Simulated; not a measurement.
# MgO (Periclase, Fm-3m): stress along the axis against strain, fitted and tested on a withheld row

The database entry behind the starting cell differs from later determinations by our own check (about 0.1 % long), so it need not match the best structure at ambient conditions.

System: MgO (Periclase, Fm-3m), 1 O and 1 Mg in the cell. From the study “MgO (Periclase, Fm-3m) under uniaxial strain along [110]”.

Method: DFT LDA, scalar-relativistic, plane waves, PAW; PAW set soft_1. Settings shared by all rows: cutoff 420 eV. The PAW files were made for PBE; the program adapts parts of them to the functional of the run, but their partial waves stay those of PBE, an approximation that was not tested in this session. Only the zone centre was solved, so an instability at another wavevector cannot show here.

Stress is positive in compression; energies are extrapolated to zero smearing, and E0 is that at rest; the edges not held and the atoms are relaxed in each cell.

Results; the value marked ? is withheld:

```
strain (%)  stress along the axis (GPa)
        -4                        15.04
        -3                        10.94
        -2                            ?
        -1                         3.42
         0                        -0.01
         1                        -3.22
         2                        -6.24
         3                        -9.06
         4                       -11.70
```

**Question.** Fit the rows given and predict the stress along the axis at strain = -2 %.

**Law.** Hooke's law makes the stress proportional to the strain at first, and higher-order elasticity bends the line, so a cubic is fitted; stress is positive in compression. In symbols, σ = c0 + c1 x + c2 x² + c3 x³, x in %, with stress along the axis in GPa.

**Fit.** Least squares on 8 rows gives c0 = -0.0061104, c1 = -3.3207, c2 = 0.10484 and c3 = -0.0013697.

```
strain (%)  computed      fit  computed − fit
        -4     15.04   15.042          -0.002
        -3     10.94   10.937           0.003
        -1      3.42    3.421          -0.001
         0     -0.01   -0.006          -0.004
         1     -3.22   -3.223           0.003
         2     -6.24   -6.239          -0.001
         3     -9.06   -9.062           0.002
         4    -11.70  -11.699          -0.001
```

The slope at zero strain gives a Young’s modulus of −100 c1 = 332 GPa along [110].

**Prediction.** At strain = -2 % the law predicts 7.066 GPa. The computed value is 7.07 GPa, within one unit of its last digit of the prediction. The row lies between fitted rows, so this is an interpolation. The miss is of the size of the rounding of the printed values.

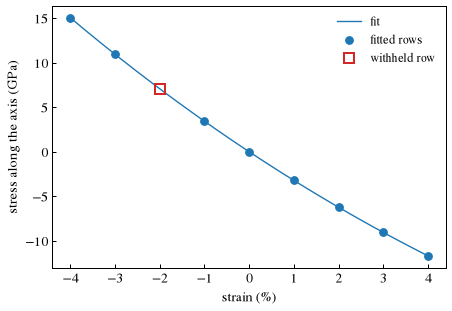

The rows, the fitted law and the withheld row.

Measured cost of this study's runs, whether or not they are used above (LDA, MgO, 2 atoms, cutoff 420 eV), all on 4 threads of Arm Neoverse V2, shared host:

| run | k-mesh | runs | wall time |
| --- | --- | --- | --- |
| cell relaxation | 10×10×10 | 1 | 1.9 s |
| cell relaxation | 12×12×12 | 9 | 0.71 to 6.1 s each |
| DFPT phonons | 12×12×12 | 9 | 3.5 to 8.4 s each |

[Logs are printed without paths, hosts, clocks, repeated set-up lines and the standing remarks that a program may print on its own settings, such as how far it seeks lower states.]

[Hosts, paths, dates, database ids (printed as entryN), source tags and the programs' standing remarks are cut or masked in the printed files.]
